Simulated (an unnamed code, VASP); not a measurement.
**Cross-check of Ba3Mn2O8 between VASP and the unnamed code**

Aim: how closely do two programs agree when they are given the same cell, functional and k mesh?

Method: plane waves, with VASP 6.6.1 beside it; single point at PBE, DFT+U, in the unnamed code.

In doubt: warnings of the run leave room for a lower electronic state, so energies may not be the lowest and differences between runs may mislead.

## Step 1: Starting point

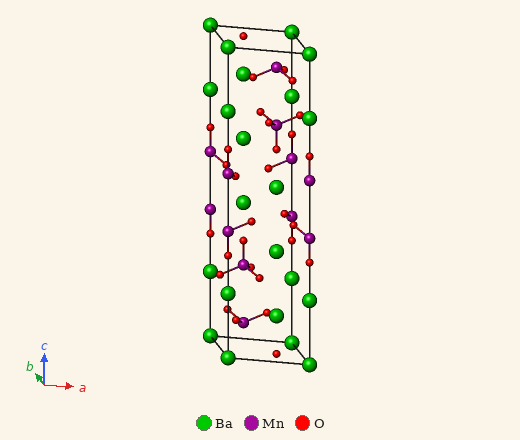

The cell as given, slightly off an axis (barium green, manganese purple, oxygen red). This picture shows the conventional cell, with its axes. Some periodic images of atoms are drawn too.

## Step 2: unnamed code: single point, PBE, DFT+U

The unnamed code runs on its default PAW (the set named soft_2) files.

A single point gives forces, pressure and levels at one fixed geometry, so differences don't come from the geometry; what else differs is listed under the comparison.

Input file input.yaml:

```yaml
crystal:
  lattice:
    - [2.855364, 1.648545174, 7.1479433333]
    - [-2.855364, 1.648545174, 7.1479433333]
    - [0.0, -3.2970903481, 7.1479433333]
  atoms:
    - { symbol: Ba, position: [0.0, 0.0, 0.0] }
    - { symbol: Ba, position: [0.20692, 0.20692, 0.20692] }
    - { symbol: Ba, position: [0.79308, 0.79308, 0.79308] }
    - { symbol: Mn, position: [0.40708, 0.40708, 0.40708], spin: 4.5 }
    - { symbol: Mn, position: [0.59292, 0.59292, 0.59292], spin: 4.5 }
    - { symbol: O, position: [0.72713, 0.72713, 0.24188] }
    - { symbol: O, position: [0.24188, 0.72713, 0.72713] }
    - { symbol: O, position: [0.72713, 0.24188, 0.72713] }
    - { symbol: O, position: [0.75812, 0.27287, 0.27287] }
    - { symbol: O, position: [0.27287, 0.27287, 0.75812] }
    - { symbol: O, position: [0.27287, 0.75812, 0.27287] }
    - { symbol: O, position: [0.32914, 0.32914, 0.32914] }
    - { symbol: O, position: [0.67086, 0.67086, 0.67086] }
hamiltonian:
  xc: pbe
  pseudopotentials: { kind: paw }
  hubbard: { sites: [{ species: Mn, l: d, u_eff: 4.0 }] }
magnetization:
  spin_polarized: true
kpoints:
  mp_grid: { grid: [6, 6, 6] }
scf:
  occupations: { method: fermi_dirac, width: 0.05 }
  n_extra_bands: 13
output:
  forces: true
  stress: true
  eigenvalues: true
  write_density: true
  write_potential: true
  elf: true
  volumetric_format: npy
```

Run with:

```sh
$ dft run input.yaml --threads 4 --pin off --max-ram 9216MiB --backend cpu --events-out ev --progress --plain --runs-dir out
```

Numbers of over 12 decimals in the logs are rounded to 6 here.

What it wrote:

```text
Warning: the band count 67 (scf.n_extra_bands) hosts the net moment |M| = 9.0000 μB (N_el = 108) but caps the reachable moment at 2·n_bands − N_el = 26.0000 μB, below the 72 bands that the automatic rule leaves for it — a moment growing past the seed, or the majority channel's smearing tail, pins there with fewer empty majority states than that count leaves; raise or omit scf.n_extra_bands unless the cap is intended
Ba: projections on atomic orbitals take those of the free atom [Kr 4d10] 5s2 5p6 6s2, of charge +0.00 (hamiltonian.pseudopotentials.projection_atoms); the dataset's partial waves leave at most 9.7e-6 of an orbital's norm unspanned inside its sphere
Mn: projections on atomic orbitals take those of the free atom [Ne] 3s2 3p6 3d5 4s2, of charge +0.00 (hamiltonian.pseudopotentials.projection_atoms); the dataset's partial waves leave at most 9.0e-7 of an orbital's norm unspanned inside its sphere
O: projections on atomic orbitals take those of the free atom [He] 2s2 2p4, of charge +0.00 (hamiltonian.pseudopotentials.projection_atoms); the dataset's partial waves leave at most 1.9e-8 of an orbital's norm unspanned inside its sphere
scf.n_extra_bands = 13 over 54 filled bands (N_el = 108.0): the run solves 67 bands
Engine: dft, aarch64-unknown-linux-gnu
Pseudopotentials: kind: paw
Pseudopotential: Ba, paw, valence charge 10, recommended cutoff 420 eV (normal), Ba.paw
Pseudopotential: Mn, paw, valence charge 15, recommended cutoff 420 eV (normal), Mn.paw
Pseudopotential: O, paw, valence charge 6, recommended cutoff 420 eV (normal), O.paw
Functional definition: PBE
  parameter kappa = 0.804
  parameter beta = 0.066725
  exchange = pbe_x(kappa = kappa, mu = beta*pi^2/3)
  correlation = pbe_c(beta = beta)
Crystal: 13 atoms, lattice volume = 201.881 Å³
Basis set: ecut = 420 eV, 3947 PW (Γ), exchange–correlation on 108×108×108 points (8 copies of the dense FFT grid, shifted against one another)
Bands: 67, of which v1, the nominal top of the filled ones, is band 54 counted from 1 (53 counted from 0)
Symmetry: 12 space group operations
Space group: R-3m (ITA 166), of the structure as read, at distance tolerance 5.9e-5 Å
Magnetic group: BNS 166.97 (UNI 1327), of the structure as read, at distance tolerance 5.9e-5 Å
k-points: 32 of 216
Non-local potential: Ba, projectors of the file, l = 0: 3, l = 1: 2, l = 2: 2, l = 3: 2
Non-local potential: Mn, projectors of the file, l = 0: 3, l = 1: 2, l = 2: 3, l = 3: 1
Non-local potential: O, projectors of the file, l = 0: 2, l = 1: 2, l = 2: 1
PAW form: soft (Blöchl's): semilocal exchange-correlation on the pseudo side does not see the compensation charge
PAW one-centre angular grid: Ba, 194 points (default); XC on 64 Gauss nodes
PAW one-centre angular grid: Mn, 590 points (default); XC on 64 Gauss nodes
PAW one-centre angular grid: O, 110 points (default); XC on 64 Gauss nodes
Initial density: superposition of atomic densities (chi_scale 0.1, normalization cell, long waves kept (reshape's long-wave potential 0.03 eV rms))
Starting moments: Σ|m| = 9 μB on 2 of 13 sites
Initial wavefunctions: pseudopotential atomic-orbital guess
Functional: x = pbe(κ = 0.804, μ = 0.219515), c = pbe(β = 0.066725)
SCF iter   1: F=—  HF=-30186.613634 eV  |F-HF|=—  |Δ(HF+E_count)|=         —  Δρ=6.87e-2 (↑5.65e-2 ↓6.87e-2)  dr2=1.39e1  dr2_m=4.39e0  M=4.000 μB ∫|m|=8.093 μB  β_m=0.30  ethr=3.10e-3  ⟨swp⟩=7.6  Hψ=18302  notcnv=0  defer=7
preconditioner: auto → Resta (q_TF=auto, 2.458 Å⁻¹)  ε∞=5.6  [insulator: Δε(μ)=0.384 eV  Ē_g=11.341 eV  σ=0.050 eV  W_gap=0.95  n_scr=52 (ndim 8)  ℏωp=24.2 eV  f_vac=0.000  D(μ)=0.16/eV (n_scr^D=0)  ε∞_Penn≈5.6]
spin=Collinear: Resta preconditioning applied to the charge; magnetization (m = ρ↑ − ρ↓) channel mixes plain (no charge-response kernel on spin).
SCF iter   2: F=—  HF=-30186.707230 eV  |F-HF|=—  |Δ(HF+E_count)|=   9.36e-2  Δρ=5.89e-2 (↑5.89e-2 ↓3.51e-2)  dr2=4.33e0  dr2_m=3.49e0  M=4.000 μB ∫|m|=7.330 μB  β_m=0.30  ethr=3.10e-3  ⟨swp⟩=3.1  Hψ=9504  notcnv=0  defer=224
SCF iter   3: F=—  HF=-30187.403730 eV  |F-HF|=—  |Δ(HF+E_count)|=   6.97e-1  Δρ=3.78e-2 (↑3.78e-2 ↓3.11e-2)  dr2=1.80e0  dr2_m=1.91e0  M=4.000 μB ∫|m|=7.077 μB  β_m=0.30  ethr=3.10e-3  ⟨swp⟩=2.9  Hψ=8456  notcnv=0  defer=195
SCF iter   4: F=—  HF=-30187.721836 eV  |F-HF|=—  |Δ(HF+E_count)|=   3.18e-1  Δρ=3.00e-2 (↑1.94e-2 ↓3.00e-2)  dr2=4.50e-1  dr2_m=1.08e0  M=4.000 μB ∫|m|=6.793 μB  β_m=0.30  ethr=1.66e-3  ⟨swp⟩=4.3  Hψ=10442  notcnv=0  defer=184
SCF iter   5: F=—  HF=-30188.092911 eV  |F-HF|=—  |Δ(HF+E_count)|=   3.71e-1  Δρ=2.86e-2 (↑2.86e-2 ↓1.68e-2)  dr2=4.55e-1  dr2_m=9.06e-1  M=4.000 μB ∫|m|=6.418 μB  β_m=0.30  ethr=4.17e-4  ⟨swp⟩=3.2  Hψ=9317  notcnv=0  defer=186
SCF iter   6: F=—  HF=-30188.290830 eV  |F-HF|=—  |Δ(HF+E_count)|=   1.98e-1  Δρ=1.82e-2 (↑1.70e-2 ↓1.82e-2)  dr2=2.46e-2  dr2_m=5.67e-1  M=4.000 μB ∫|m|=6.217 μB  β_m=0.30  ethr=4.17e-4  ⟨swp⟩=3.2  Hψ=6502  notcnv=0  defer=191
SCF iter   7: F=—  HF=-30188.452966 eV  |F-HF|=—  |Δ(HF+E_count)|=   1.62e-1  Δρ=1.58e-2 (↑1.58e-2 ↓1.44e-2)  dr2=1.05e-2  dr2_m=4.19e-1  M=4.000 μB ∫|m|=6.011 μB  β_m=0.30  ethr=2.28e-5  ⟨swp⟩=2.0  Hψ=7904  notcnv=0  defer=191
[...]
spin=Collinear: Resta preconditioning applied to the charge; magnetization (m = ρ↑ − ρ↓) channel mixes plain (no charge-response kernel on spin).
[...]
SCF iter  19: F=—  HF=-30188.901176 eV  |F-HF|=—  |Δ(HF+E_count)|=   5.81e-3  Δρ=2.27e-3 (↑1.06e-3 ↓2.27e-3)  dr2=1.54e-2  dr2_m=1.75e-3  M=-0.000 μB ∫|m|=4.546 μB  β_m=0.63  ethr=4.63e-5  ⟨swp⟩=1.6  Hψ=23553  notcnv=0  defer=1120
SCF iter  20: F=—  HF=-30188.899783 eV  |F-HF|=—  |Δ(HF+E_count)|=   1.39e-3  Δρ=1.03e-3 (↑6.58e-4 ↓1.03e-3)  dr2=4.89e-3  dr2_m=2.22e-4  M=-0.000 μB ∫|m|=4.571 μB  β_m=0.61  ethr=1.43e-5  ⟨swp⟩=2.3  Hψ=26412  notcnv=0  defer=1120
SCF iter  21: F=—  HF=-30188.899476 eV  |F-HF|=—  |Δ(HF+E_count)|=   3.08e-4  Δρ=5.12e-4 (↑2.70e-4 ↓5.12e-4)  dr2=7.02e-4  dr2_m=1.47e-4  M=0.000 μB ∫|m|=4.576 μB  β_m=0.67  ethr=4.53e-6  ⟨swp⟩=2.0  Hψ=22683  notcnv=0  defer=1120
SCF iter  22: F=—  HF=-30188.899920 eV  |F-HF|=—  |Δ(HF+E_count)|=   4.44e-4  Δρ=6.21e-4 (↑6.21e-4 ↓4.59e-4)  dr2=2.06e-3  dr2_m=6.76e-5  M=0.000 μB ∫|m|=4.587 μB  β_m=0.47  ethr=6.50e-7  ⟨swp⟩=2.0  Hψ=27631  notcnv=0  defer=1120  recentre
SCF iter  23: F=—  HF=-30188.899755 eV  |F-HF|=—  |Δ(HF+E_count)|=   1.65e-4  Δρ=3.37e-4 (↑3.37e-4 ↓1.15e-4)  dr2=3.24e-4  dr2_m=3.87e-5  M=0.000 μB ∫|m|=4.590 μB  β_m=0.67  ethr=6.50e-7  ⟨swp⟩=2.0  Hψ=26118  notcnv=0  defer=1120
SCF iter  24: F=—  HF=-30188.899751 eV  |F-HF|=—  |Δ(HF+E_count)|=   3.76e-6  Δρ=4.57e-5 (↑4.57e-5 ↓3.38e-5)  dr2=2.61e-6  dr2_m=2.30e-6  M=0.000 μB ∫|m|=4.597 μB  β_m=0.84  ethr=3.00e-7  ⟨swp⟩=1.5  Hψ=19475  notcnv=0  defer=1120
SCF iter  25: F=—  HF=-30188.899753 eV  |F-HF|=—  |Δ(HF+E_count)|=   1.98e-6  Δρ=1.48e-5 (↑1.00e-5 ↓1.48e-5)  dr2=3.48e-7  dr2_m=2.07e-7  M=0.000 μB ∫|m|=4.598 μB  β_m=0.92  ethr=2.42e-9  ⟨swp⟩=2.1  Hψ=25902  notcnv=0  defer=1120
SCF iter  26: F=—  HF=-30188.899753 eV  |F-HF|=—  |Δ(HF+E_count)|=   2.28e-7  Δρ=5.04e-6 (↑5.04e-6 ↓4.86e-6)  dr2=1.93e-7  dr2_m=1.98e-9  M=0.000 μB ∫|m|=4.597 μB  β_m=0.77  ethr=3.22e-10  ⟨swp⟩=2.0  Hψ=25948  notcnv=0  defer=1120
SCF iter  27: F=—  HF=-30188.899753 eV  |F-HF|=—  |Δ(HF+E_count)|=   3.02e-9  Δρ=4.67e-6 (↑4.52e-6 ↓4.67e-6)  dr2=1.64e-7  dr2_m=1.23e-9  M=0.000 μB ∫|m|=4.597 μB  β_m=0.59  ethr=1.79e-10  ⟨swp⟩=2.1  Hψ=23274  notcnv=0  defer=1120
SCF iter  28: F=-30188.899753 eV  HF=-30188.899753 eV  |F-HF|=2.18e-11  |Δ(HF+E_count)|=   2.22e-8  Δρ=7.49e-7 (↑5.80e-7 ↓7.49e-7)  dr2=1.66e-9  dr2_m=5.28e-10  M=0.000 μB ∫|m|=4.597 μB  ethr=9.26e-11  ⟨swp⟩=15.9  Hψ=120070  notcnv=0
SCF 2 converged in 28 iterations: F = -30188.899753 eV  dr2 = 1.66e-9
WARN: the run's close named another order or size of the moments than the input gives or it holds, and an SCF from ferromagnetic starting moments (0.00, 0.00, 0.00, 5.00, 5.00, 0.00, 0.00, 0.00, 0.00, 0.00, 0.00, 0.00, 0.00 Bohr magnetons, atom by atom) closed 4.33 meV lower in free energy than the state that the run had reached: every number and product of the report is of that SCF, unless a later one, a look outsid [...]
SCF converged after 28 iterations
Magnetization: 0.0000 μB (54.0000 up, 54.0000 down)
Absolute magnetization: 4.6347 μB (∫|ρ↑−ρ↓|, with the PAW one-centre terms)
Spin contamination: 2.0965 ħ² per cell (⟨S²⟩ above its minimum at these occupations)
Per-site moments (μB) at R_I (Å): [(-1.1178099576710038e-7, 1.137026), (-0.00463865, 1.081107), (0.00463856, 1.081107), (1.560593, 0.689424), (-1.560591, 0.689424), (-0.011081, 0.703489), (-0.011080, 0.703489), (-0.011080, 0.703489), (0.011081, 0.703489), (0.011081, 0.703489), (0.011081, 0.703489), (0.00418583, 0.689424), (-0.00418365, 0.689424)]
Free energy (F): -30188.899753 eV
Harris-Foulkes:  -30188.899753 eV  (|F-HF|=2.18e-11)
Internal energy: -30188.899753 eV  (E = F + TS)
E sigma→0 (E₀):  -30188.899753 eV
Fermi energy:    9.080845 eV
--- Per-component energies (eV) ---
  E_band       = -799.322082
  E_kinetic    = 2510.401031
  E_local      = -9720.055073  (includes V_loc(G=0)·N_el)
  E_nonlocal   = 1021.220157
  E_hartree    = 3904.944353
  E_xc         = -1327.177227
  E_vxc        = -1457.590383  (∫ρ·V_xc dr)
  E_hubbard    = 7.433215  (on-site DFT+U / exact-exchange correction)
  E_vhub       = -5.773698  (the Hubbard potential's part of the band-sum identity)
  E_paw        = -19523.143735  (= ΣΔE_a)
  E_vpaw       = -957.431746  (= ΣTr[D̂ρ^β])
  E_aug_tail   = 0.019314  (compensation charges beyond the density's cutoff)
  E_ewald      = -7062.541789
  E_smearing   = -0.000000  (= −TS)
  E_closure    = 0.000000  (closes the sum)
  Σ components = -30188.899753   (vs F -30188.899753, Δ=0.00e0)
--- Forces (eV/Å), atoms counted from 1 ---
  atom   1  Ba     0.00000090    -0.00000100     0.00001689
  atom   2  Ba    -0.00000042     0.00000111     0.02334892
  atom   3  Ba     0.00000125    -0.00000204    -0.02338715
  atom   4  Mn     0.00000050    -0.00000153     0.24036209
  atom   5  Mn    -0.00000207     0.00000332    -0.24028787
  atom   6  O     -0.00000002     0.20958292    -0.06205673
  atom   7  O     -0.18150333    -0.10479095    -0.06205629
  atom   8  O      0.18150236    -0.10479038    -0.06205577
  atom   9  O      0.18149955     0.10478862     0.06203722
  atom  10  O      0.00000009    -0.20957810     0.06203751
  atom  11  O     -0.18149929     0.10478858     0.06203706
  atom  12  O     -0.00000007     0.00000019    -0.53658651
  atom  13  O      0.00000022    -0.00000039     0.53658286
  max |Σ_I F_I| component: 7.78e-6 eV/Å
--- Stress (GPa, compression-positive) ---
        2.834474       0.000001      -0.000000
        0.000001       2.834479       0.000000
       -0.000000       0.000000       3.268898
  P = ⅓ Tr σ = 2.9793 GPa (29.793 kbar)
--- Band table (eV; the first three rows and the last of 224) ---
  k-point 0 ↑: bands = [... 50 lower, 6.8226, 7.0427, 7.9387, 7.9387, 10.6138, 10.6799, 10.6799, 11.1168, ... 9 higher]
  k-point 1 ↑: bands = [... 50 lower, 6.8489, 6.9416, 7.8956, 7.9960, 10.5113, 10.5919, 10.6418, 11.0849, ... 9 higher]
  k-point 2 ↑: bands = [... 50 lower, 6.8644, 6.8960, 7.8306, 8.0928, 10.2050, 10.5418, 10.5611, 11.0253, ... 9 higher]
  k-point 111 ↓: bands = [... 50 lower, 7.0985, 7.0985, 7.9173, 7.9173, 10.2269, 10.7003, 10.7003, 11.0850, ... 9 higher]
Occupation matrices written to <dir>
```

Run time: 6.9 min. Hardware: 4 threads of Arm Neoverse V1, shared host; peak memory 3.5 GiB.

The column dr2 measures how far the density is from self-consistency, as an energy; F and HF (Harris–Foulkes) agree once it is small.

The run ends at a pressure of 2.98 GPa, with forces up to 0.54 eV/Å.

[end of part 1 of 2]

[Lines on the potential files, build, host, timing and source positions are cut from VASP's logs without a mark.]

[Logs are printed without paths, hosts, clocks, repeated set-up lines and the standing remarks that a program may print on its own settings, such as how far it seeks lower states.]

[Hosts, paths, dates, database ids (printed as entryN), source tags and the programs' standing remarks are cut or masked in the printed files.]
